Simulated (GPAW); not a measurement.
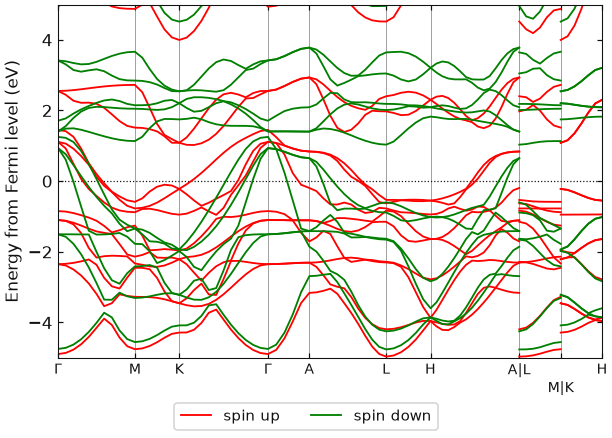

Band structure. Energies are counted from the Fermi level.

Q: Which Bravais lattice do the labels of the path belong to?

A: A hexagonal (primitive) lattice: the path Γ–M–K–Γ–A–L–H–A|L–M|K–H runs through the special points of its Brillouin zone.

Calculation on CdI2-type CrTe2, space group P-3m1 (No. 164), 3 atoms in the cell; a = 3.863 Å, c = 6.200 Å (hexagonal axes).

Level of theory: PBE, GPAW PAW data sets (gpaw-data 1.2.1), newer versions, collinear spin, ferromagnetic start, no spin-orbit coupling, 5×5×3 k mesh, 600 eV cutoff, Fermi-Dirac smearing of 0.05 eV; code GPAW 26.7.0.

Q: Is there a gap at the Fermi level?

A: A metal: 3 spin-up and 3 spin-down bands cross the Fermi level along this path.

Q: Which levels at A lie nearest to the Fermi level?

A: At A the nearest levels lie 0.20 eV below and 0.65 eV above the Fermi level.

The run ends ferromagnetic, with 2.40 μB a cell. The k mesh is coarse (spacing up to 0.38 Å⁻¹), so the values aren't converged. Spin-orbit coupling is left out, which matters for Te. The magnetic state is the one that this start led to; another may lie lower. The cell is a database's computed one. Bands are joined in order of energy, so crossings between the computed points show as kinks or gaps.

Timing: the PBE band structure behind this (3 atoms in its input) took 2.7 min of wall time on one thread of Arm Neoverse V2. The host was shared, so the time is rough.
